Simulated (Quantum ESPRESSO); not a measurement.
# Bands of LiBr along high-symmetry lines

LiBr (space group Fm3̄m, No. 225), with a = 5.501 Å. The plot shows bands taken from a PBE calculation by Quantum ESPRESSO (a plane-wave cutoff of 1034 eV). Dots are the computed points. Zero is the top of the valence band.

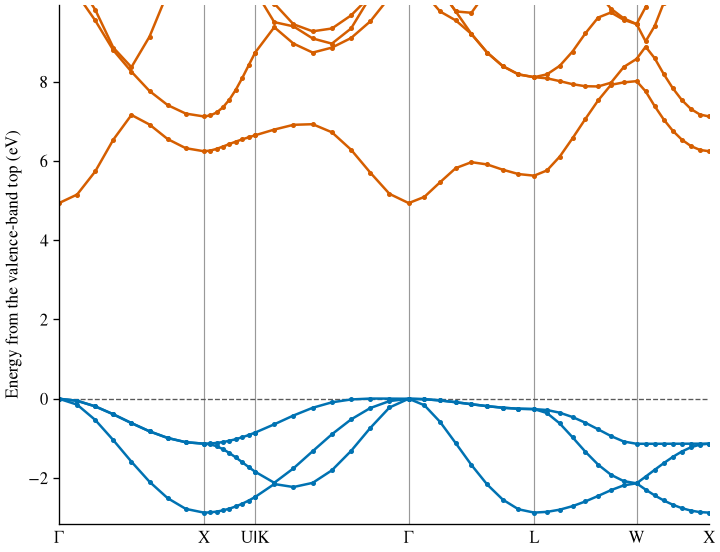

## Read from the plot

1. Where on the path is the highest filled state?
2. Where is the bottom of the conduction band?
3. Is the gap on this path direct, and how large is it?

## Answers

1. Between Γ and K (about 25 % of the way from Γ).
2. At Γ.
3. It is indirect, but only by 5 meV: 4.93 eV.

PBE as a rule gives too small a gap, so the measured one is probably larger. The run leaves out spin–orbit coupling, which splits some of these bands by up to a few tenths of an eV.

Wall times in the study that this comes from, which may hold more runs than are used here (Quantum ESPRESSO's pw.x, PBE, LiBr, 2 atoms, cutoff 76 Ry), all on 4 MPI ranks of Arm Neoverse V1, shared host:

| run | k-mesh | wall time |
| --- | --- | --- |
| SCF | 6×6×6 | 5.2 s |
| bands at fixed density | – | 4.3 s |

Each time is that of one step. Some steps read the files of earlier runs, which need not all be listed here.

[This study's Quantum ESPRESSO runs used version 7.5.]
